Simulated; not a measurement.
**Geometry relaxation of GeSi (part 1 of 2)**

The run: geometry relaxation of GeSi (4 atoms in the cell). Method and program: DFT r2SCAN, scalar-relativistic, plane waves, PAW, no spin polarisation.

The structure was made by swapping elements on the sites of another compound; it need not be a known phase. It belongs to a series of runs on one base structure; here: C -> Ge on all its sites, cell and atoms relaxed.

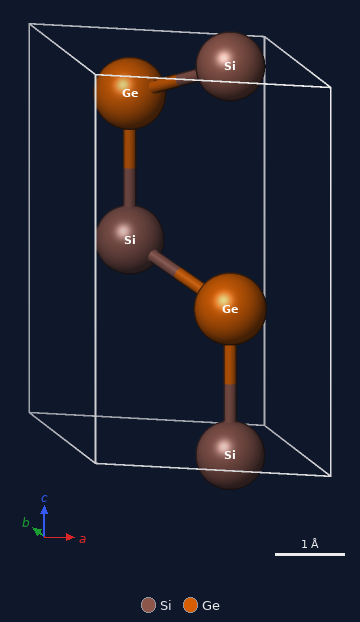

The structure as given in the input (ball-and-stick view of the cell of the calculation, seen slightly off an axis).

**The input**
```yaml
crystal:
  lattice:
    - [3.5241430183, 0.0, 0.0]
    - [-1.7620715091, 3.0519973804, 0.0]
    - [0.0, 0.0, 5.7851558334]
  atoms:
    - { symbol: Si, position: [0.3333333333, 0.6666666667, 0.4996013827] }
    - { symbol: Si, position: [0.6666666667, 0.3333333333, 0.9996013827] }
    - { symbol: Ge, position: [0.3333333333, 0.6666666667, 0.8753986173] }
    - { symbol: Ge, position: [0.6666666667, 0.3333333333, 0.3753986173] }
basis:
  ecutwfc: 500
kpoints:
  mp_grid: { grid: [6, 6, 4] }
hamiltonian:
  xc: r2scan
scf:
  occupations: { method: gaussian, width: 0.1 }
output:
  forces: true
  stress: true
  eigenvalues: true
relax:
  adjacent_minimum: "off"
  f_tol: 0.05
  max_steps: 60
  cell: { stress_tol: 0.5 }
```

Run on 1 thread of Oxide Virtual Turin-like (Zen 5), 32 GiB of memory available, shared host.

Launch command:
```bash
dft run input.yaml --threads 1 --pin off --max-ram 2560MiB --backend cpu --events-out ev --progress --plain --runs-dir out
```

**Output**
```
Engine: dft, x86_64-unknown-linux-gnu
Pseudopotentials: kind: paw
Pseudopotential: Si, paw, valence charge 4, recommended cutoff 500 eV (meta_gga), Si.paw
Pseudopotential: Ge, paw, valence charge 14, recommended cutoff 500 eV (meta_gga), Ge.paw
Functional definition: r2SCAN
  parameter k0 = 0.174
  parameter k1 = 0.065
  parameter a1 = 4.9479
  exchange = r2scan_x(k0 = k0, k1 = k1, a1 = a1)
  correlation = r2scan_c
Crystal: 4 atoms, lattice volume = 62.223 Å³
Basis set: ecut = 500 eV, 1581 PW (Γ), exchange–correlation on 108×108×180 points (64 copies of the dense FFT grid, shifted against one another)
Bands: 22, of which v1, the nominal top of the filled ones, is band 18 counted from 1 (17 counted from 0)
Symmetry: 12 space group operations
Space group: P63mc (ITA 186), of the structure as read, at distance tolerance 4.0e-5 Å
k-points: 21 of 144 (time reversal used)
Non-local potential: Si, projectors of the file, l = 0: 2, l = 1: 2, l = 2: 2
Non-local potential: Ge, projectors of the file, l = 0: 2, l = 1: 2, l = 2: 3, l = 3: 1
PAW form: soft (Blöchl's): semilocal exchange-correlation on the pseudo side does not see the compensation charge
PAW frozen core: Si, regenerated for the run's functional (the file was generated under x = pbe(κ = 0.804, μ = 0.2195149727645171), c = pbe(β = 0.06672455060314922))
PAW frozen core: Ge, regenerated for the run's functional (the file was generated under x = pbe(κ = 0.804, μ = 0.2195149727645171), c = pbe(β = 0.06672455060314922))
PAW one-centre angular grid: Si, 302 points (default); XC on 160 Gauss nodes
PAW one-centre angular grid: Ge, 590 points (default); XC on 160 Gauss nodes
Initial density: superposition of atomic densities (neutral atoms: chi_scale 0, normalization atom), corrected by the library's trained network
Initial wavefunctions: pseudopotential atomic-orbital guess
Functional: x = r2scan, c = r2scan; τ floored in thin density (d = 2e-4 eV/Å³)
SCF iter   1: F=—  HF=-9880.898728 eV  |F-HF|=—  |Δ(HF+E_count)|=         —  Δρ=7.30e-3  dr2=4.11e-2  dr2_τ=5.25e-2  ethr=1.77e-3  ⟨swp⟩=5.5  Hψ=2150  notcnv=0
preconditioner: auto → Kerker (q_TF=auto, 2.490 Å⁻¹)  [metal: Δε(μ)=0.065 eV  Ē_g=20.591 eV  σ=0.100 eV  W_gap=0.32  n_scr=22 (ndim 8)  ℏωp=28.2 eV  f_vac=0.000  D(μ)=0.38/eV (n_scr^D=0)]
SCF iter   2: F=—  HF=-9880.963343 eV  |F-HF|=—  |Δ(HF+E_count)|=   6.46e-2  Δρ=4.52e-3  dr2=1.39e-2  dr2_τ=1.13e-4  ethr=1.14e-4  ⟨swp⟩=2.0  Hψ=1092  notcnv=0
preconditioner: auto → Resta (q_TF=auto, 2.490 Å⁻¹)  ε∞=2.9  [insulator: Δε(μ)=0.332 eV  Ē_g=20.443 eV  σ=0.100 eV  W_gap=0.56  n_scr=22 (ndim 8)  ℏωp=28.2 eV  f_vac=0.000  D(μ)=0.42/eV (n_scr^D=2)  ε∞_Penn≈2.9]
SCF iter   3: F=—  HF=-9880.962044 eV  |F-HF|=—  |Δ(HF+E_count)|=   1.30e-3  Δρ=2.16e-3  dr2=3.48e-3  dr2_τ=2.76e-5  ethr=3.86e-5  ⟨swp⟩=2.0  Hψ=839  notcnv=0
SCF iter   4: F=—  HF=-9880.961795 eV  |F-HF|=—  |Δ(HF+E_count)|=   2.49e-4  Δρ=2.93e-4  dr2=5.58e-5  dr2_τ=6.91e-7  ethr=9.65e-6  ⟨swp⟩=2.0  Hψ=619  notcnv=0
SCF iter   5: F=—  HF=-9880.961814 eV  |F-HF|=—  |Δ(HF+E_count)|=   1.88e-5  Δρ=6.79e-5  dr2=2.71e-6  dr2_τ=6.17e-8  ethr=1.55e-7  ⟨swp⟩=2.8  Hψ=810  notcnv=0
SCF iter   6: F=-9880.961815 eV  HF=-9880.961815 eV  |F-HF|=6.28e-9  |Δ(HF+E_count)|=   1.17e-6  Δρ=9.35e-6  dr2=4.47e-8  dr2_τ=9.12e-10  ethr=2.78e-10  ⟨swp⟩=3.8  Hψ=2164  notcnv=0
SCF 1 converged in 6 iterations: F = -9880.961815 eV  dr2 = 4.47e-8
  greatest PAW one-centre occupation: 0.998 electrons in one spin orbital (limit 2), on the Ge atom at site 2 (counted from 0), in its partial waves of l = 2
relax step   1: F+E_penalty+E_count = -9880.96181506 eV  Δ(F+E_penalty+E_count) = +0.000e0 eV  max|allowed force component| = 2.569e-1 eV/Å  Δτ_max = 0.0000 Å  P = +51.821 GPa  Ω = 62.223 Å³  (6 SCF iters, dr2 threshold 1.00e-7 eV, accepted)
Crystal: 4 atoms, lattice volume = 71.438 Å³
Basis set: ecut = 500 eV, 1799 PW (Γ), exchange–correlation on 108×108×180 points (64 copies of the dense FFT grid, shifted against one another)
Initial density: handed on by an earlier stage of this run
Initial wavefunctions: those handed on with the density
iter 1 solved again at ethr=1.43e-4 eV; its pass at ethr=3.10e-3 eV (dr2=5.15e-2 eV) is discarded
SCF iter   1: F=—  HF=-9882.775994 eV  |F-HF|=—  |Δ(HF+E_count)|=         —  Δρ=7.52e-3  dr2=5.14e-2  dr2_τ=6.29e-2  ethr=1.43e-4  ⟨swp⟩=1.0  Hψ=2652  notcnv=0
preconditioner: auto → Resta (q_TF=auto, 2.434 Å⁻¹)  ε∞=2.8  [insulator: Δε(μ)=0.326 eV  Ē_g=19.880 eV  σ=0.100 eV  W_gap=0.98  n_scr=22 (ndim 8)  ℏωp=26.4 eV  f_vac=0.023  D(μ)=0.03/eV (n_scr^D=0)  ε∞_Penn≈2.8]
SCF iter   2: F=—  HF=-9883.000561 eV  |F-HF|=—  |Δ(HF+E_count)|=   2.25e-1  Δρ=5.45e-3  dr2=2.79e-2  dr2_τ=1.50e-4  ethr=1.43e-4  ⟨swp⟩=2.0  Hψ=714  notcnv=0
SCF iter   3: F=—  HF=-9883.000700 eV  |F-HF|=—  |Δ(HF+E_count)|=   1.39e-4  Δρ=2.15e-3  dr2=4.30e-3  dr2_τ=8.94e-5  ethr=7.76e-5  ⟨swp⟩=2.0  Hψ=714  notcnv=0
SCF iter   4: F=—  HF=-9882.999108 eV  |F-HF|=—  |Δ(HF+E_count)|=   1.59e-3  Δρ=1.05e-3  dr2=7.76e-4  dr2_τ=7.71e-6  ethr=1.19e-5  ⟨swp⟩=2.0  Hψ=834  notcnv=0
SCF iter   5: F=—  HF=-9882.998992 eV  |F-HF|=—  |Δ(HF+E_count)|=   1.16e-4  Δρ=4.48e-4  dr2=1.38e-4  dr2_τ=1.37e-6  ethr=2.15e-6  ⟨swp⟩=2.6  Hψ=634  notcnv=0
SCF iter   6: F=—  HF=-9882.998993 eV  |F-HF|=—  |Δ(HF+E_count)|=   9.65e-7  Δρ=4.79e-5  dr2=1.60e-6  dr2_τ=2.25e-8  ethr=3.84e-7  ⟨swp⟩=3.0  Hψ=849  notcnv=0
SCF iter   7: F=-9882.998993 eV  HF=-9882.998993 eV  |F-HF|=1.25e-8  |Δ(HF+E_count)|=   8.61e-7  Δρ=6.25e-6  dr2=3.73e-8  dr2_τ=2.95e-10  ethr=1.11e-9  ⟨swp⟩=6.2  Hψ=2076  notcnv=0
SCF 2 converged in 7 iterations: F = -9882.998993 eV  dr2 = 3.73e-8
relax step   2: F+E_penalty+E_count = -9882.99899339 eV  Δ(F+E_penalty+E_count) = -2.037e0 eV  max|allowed force component| = 3.435e-2 eV/Å  Δτ_max = 0.0052 Å  P = +21.871 GPa  Ω = 71.438 Å³  energy of the carried Pulay correction = -1.667e-3 eV  (7 SCF iters, dr2 threshold 4.00e-7 eV, accepted)
Crystal: 4 atoms, lattice volume = 80.076 Å³
Basis set: ecut = 500 eV, 1997 PW (Γ), exchange–correlation on 108×108×180 points (64 copies of the dense FFT grid, shifted against one another)
iter 1 solved again at ethr=1.02e-4 eV; its pass at ethr=3.10e-3 eV (dr2=3.66e-2 eV) is discarded
SCF iter   1: F=—  HF=-9883.556791 eV  |F-HF|=—  |Δ(HF+E_count)|=         —  Δρ=5.56e-3  dr2=3.67e-2  dr2_τ=3.71e-2  ethr=1.02e-4  ⟨swp⟩=1.0  Hψ=2702  notcnv=0
preconditioner: auto → Resta (q_TF=auto, 2.388 Å⁻¹)  ε∞=2.6  [insulator: Δε(μ)=0.557 eV  Ē_g=19.488 eV  σ=0.100 eV  W_gap=1.00  n_scr=22 (ndim 8)  ℏωp=24.9 eV  f_vac=0.029  D(μ)=0.00/eV (n_scr^D=0)  ε∞_Penn≈2.6]
SCF iter   2: F=—  HF=-9883.711982 eV  |F-HF|=—  |Δ(HF+E_count)|=   1.55e-1  Δρ=4.12e-3  dr2=1.92e-2  dr2_τ=9.09e-5  ethr=1.02e-4  ⟨swp⟩=2.2  Hψ=748  notcnv=0
SCF iter   3: F=—  HF=-9883.712652 eV  |F-HF|=—  |Δ(HF+E_count)|=   6.70e-4  Δρ=1.68e-3  dr2=3.51e-3  dr2_τ=6.09e-5  ethr=5.33e-5  ⟨swp⟩=3.0  Hψ=857  notcnv=0
SCF iter   4: F=—  HF=-9883.711071 eV  |F-HF|=—  |Δ(HF+E_count)|=   1.58e-3  Δρ=8.73e-4  dr2=6.81e-4  dr2_τ=6.62e-6  ethr=9.75e-6  ⟨swp⟩=2.0  Hψ=839  notcnv=0
SCF iter   5: F=—  HF=-9883.710972 eV  |F-HF|=—  |Δ(HF+E_count)|=   9.91e-5  Δρ=4.05e-4  dr2=1.41e-4  dr2_τ=1.09e-6  ethr=1.89e-6  ⟨swp⟩=2.0  Hψ=567  notcnv=0
SCF iter   6: F=—  HF=-9883.710970 eV  |F-HF|=—  |Δ(HF+E_count)|=   2.30e-6  Δρ=4.87e-5  dr2=3.16e-6  dr2_τ=2.34e-8  ethr=3.91e-7  ⟨swp⟩=2.0  Hψ=630  notcnv=0
SCF iter   7: F=-9883.710970 eV  HF=-9883.710970 eV  |F-HF|=1.60e-7  |Δ(HF+E_count)|=   4.87e-8  Δρ=1.47e-5  dr2=2.61e-7  dr2_τ=1.16e-9  ethr=1.11e-9  ⟨swp⟩=4.3  Hψ=2301  notcnv=0
SCF 3 converged in 7 iterations: F = -9883.710970 eV  dr2 = 2.61e-7
  greatest PAW one-centre occupation: 0.998 electrons in one spin orbital (limit 2), on the Ge atom at site 3 (counted from 0), in its partial waves of l = 2
relax step   3: F+E_penalty+E_count = -9883.71096961 eV  Δ(F+E_penalty+E_count) = -7.120e-1 eV  max|allowed force component| = 1.583e-2 eV/Å  Δτ_max = 0.0007 Å  P = +6.022 GPa  Ω = 80.076 Å³  energy of the carried Pulay correction = -3.035e-3 eV  (7 SCF iters, dr2 threshold 4.00e-7 eV, accepted)
Crystal: 4 atoms, lattice volume = 83.932 Å³
Basis set: ecut = 500 eV, 2105 PW (Γ), exchange–correlation on 108×108×180 points (64 copies of the dense FFT grid, shifted against one another)
iter 1 solved again at ethr=1.56e-5 eV; its pass at ethr=3.10e-3 eV (dr2=5.61e-3 eV) is discarded
SCF iter   1: F=—  HF=-9883.771043 eV  |F-HF|=—  |Δ(HF+E_count)|=         —  Δρ=2.11e-3  dr2=5.63e-3  dr2_τ=5.61e-3  ethr=1.56e-5  ⟨swp⟩=1.5  Hψ=2669  notcnv=0
preconditioner: auto → Resta (q_TF=auto, 2.369 Å⁻¹)  ε∞=4.5  [insulator: Δε(μ)=0.634 eV  Ē_g=8.648 eV  σ=0.100 eV  W_gap=1.00  n_scr=22 (ndim 8)  ℏωp=16.2 eV  f_vac=0.022  D(μ)=0.00/eV (n_scr^D=0)  ε∞_Penn≈4.5]
SCF iter   2: F=—  HF=-9883.796519 eV  |F-HF|=—  |Δ(HF+E_count)|=   2.55e-2  Δρ=1.66e-3  dr2=3.35e-3  dr2_τ=1.38e-5  ethr=1.56e-5  ⟨swp⟩=2.0  Hψ=641  notcnv=0
SCF iter   3: F=—  HF=-9883.796540 eV  |F-HF|=—  |Δ(HF+E_count)|=   2.14e-5  Δρ=5.42e-4  dr2=4.43e-4  dr2_τ=8.10e-6  ethr=9.31e-6  ⟨swp⟩=3.0  Hψ=840  notcnv=0
SCF iter   4: F=—  HF=-9883.796351 eV  |F-HF|=—  |Δ(HF+E_count)|=   1.90e-4  Δρ=4.01e-4  dr2=1.31e-4  dr2_τ=1.44e-6  ethr=1.23e-6  ⟨swp⟩=2.0  Hψ=840  notcnv=0
SCF iter   5: F=—  HF=-9883.796343 eV  |F-HF|=—  |Δ(HF+E_count)|=   7.45e-6  Δρ=1.71e-4  dr2=2.39e-5  dr2_τ=1.74e-7  ethr=3.63e-7  ⟨swp⟩=2.1  Hψ=531  notcnv=0
SCF iter   6: F=—  HF=-9883.796348 eV  |F-HF|=—  |Δ(HF+E_count)|=   4.66e-6  Δρ=2.49e-5  dr2=9.20e-7  dr2_τ=6.27e-9  ethr=6.65e-8  ⟨swp⟩=3.0  Hψ=835  notcnv=0
SCF iter   7: F=-9883.796348 eV  HF=-9883.796348 eV  |F-HF|=3.91e-8  |Δ(HF+E_count)|=   6.95e-8  Δρ=8.40e-6  dr2=8.20e-8  dr2_τ=3.77e-10  ethr=1.11e-9  ⟨swp⟩=5.6  Hψ=2005  notcnv=0
SCF 4 converged in 7 iterations: F = -9883.796348 eV  dr2 = 8.20e-8
relax step   4: F+E_penalty+E_count = -9883.79634801 eV  Δ(F+E_penalty+E_count) = -8.538e-2 eV  max|allowed force component| = 5.358e-3 eV/Å  Δτ_max = 0.0011 Å  P = +1.310 GPa  Ω = 83.932 Å³  energy of the carried Pulay correction = -3.594e-3 eV  (7 SCF iters, dr2 threshold 4.00e-7 eV, accepted)
Crystal: 4 atoms, lattice volume = 85.255 Å³
Basis set: ecut = 500 eV, 2153 PW (Γ), exchange–correlation on 108×108×180 points (64 copies of the dense FFT grid, shifted against one another)
iter 1 solved again at ethr=1.82e-6 eV; its pass at ethr=3.10e-3 eV (dr2=6.57e-4 eV) is discarded
SCF iter   1: F=—  HF=-9883.798300 eV  |F-HF|=—  |Δ(HF+E_count)|=         —  Δρ=7.26e-4  dr2=6.50e-4  dr2_τ=6.22e-4  ethr=1.82e-6  ⟨swp⟩=1.8  Hψ=2652  notcnv=0
preconditioner: auto → Resta (q_TF=auto, 2.363 Å⁻¹)  ε∞=4.5  [insulator: Δε(μ)=0.668 eV  Ē_g=8.588 eV  σ=0.100 eV  W_gap=1.00  n_scr=22 (ndim 8)  ℏωp=16.1 eV  f_vac=0.019  D(μ)=0.00/eV (n_scr^D=0)  ε∞_Penn≈4.5]
SCF iter   2: F=—  HF=-9883.801114 eV  |F-HF|=—  |Δ(HF+E_count)|=   2.81e-3  Δρ=5.55e-4  dr2=3.71e-4  dr2_τ=1.45e-6  ethr=1.81e-6  ⟨swp⟩=2.0  Hψ=630  notcnv=0
SCF iter   3: F=—  HF=-9883.801120 eV  |F-HF|=—  |Δ(HF+E_count)|=   6.38e-6  Δρ=1.82e-4  dr2=4.88e-5  dr2_τ=8.48e-7  ethr=1.03e-6  ⟨swp⟩=2.6  Hψ=833  notcnv=0
SCF iter   4: F=—  HF=-9883.801094 eV  |F-HF|=—  |Δ(HF+E_count)|=   2.59e-5  Δρ=1.24e-4  dr2=1.29e-5  dr2_τ=1.38e-7  ethr=1.35e-7  ⟨swp⟩=2.0  Hψ=840  notcnv=0
SCF iter   5: F=—  HF=-9883.801094 eV  |F-HF|=—  |Δ(HF+E_count)|=   3.80e-7  Δρ=4.85e-5  dr2=2.03e-6  dr2_τ=1.38e-8  ethr=3.57e-8  ⟨swp⟩=2.0  Hψ=545  notcnv=0
SCF iter   6: F=-9883.801094 eV  HF=-9883.801094 eV  |F-HF|=2.79e-8  |Δ(HF+E_count)|=   4.65e-7  Δρ=7.62e-6  dr2=8.72e-8  dr2_τ=6.70e-10  ethr=1.11e-9  ⟨swp⟩=3.5  Hψ=2153  notcnv=0
SCF 5 converged in 6 iterations: F = -9883.801094 eV  dr2 = 8.72e-8
relax step   5: F+E_penalty+E_count = -9883.80109444 eV  Δ(F+E_penalty+E_count) = -4.746e-3 eV  max|allowed force component| = 2.158e-2 eV/Å  Δτ_max = 0.0015 Å  P = -0.067 GPa  Ω = 85.255 Å³  energy of the carried Pulay correction = -3.779e-3 eV  (6 SCF iters, dr2 threshold 4.00e-7 eV, accepted)
Basis set: ecut = 500 eV, 2153 PW (Γ), exchange–correlation on 120×120×192 points (64 copies of the dense FFT grid, shifted against one another)
Initial wavefunctions: pseudopotential atomic-orbital guess (no wavefunctions were taken with the density)
iter 1 solved again at ethr=4.96e-7 eV; its pass at ethr=3.10e-3 eV (dr2=1.79e-4 eV) is discarded
```

Run time: the r2SCAN cell relaxation behind this (4 atoms in its input) needed 57 s (wall time) on one thread of virtual AMD Turin (Zen 5). The machine was shared, and the program was a development build.
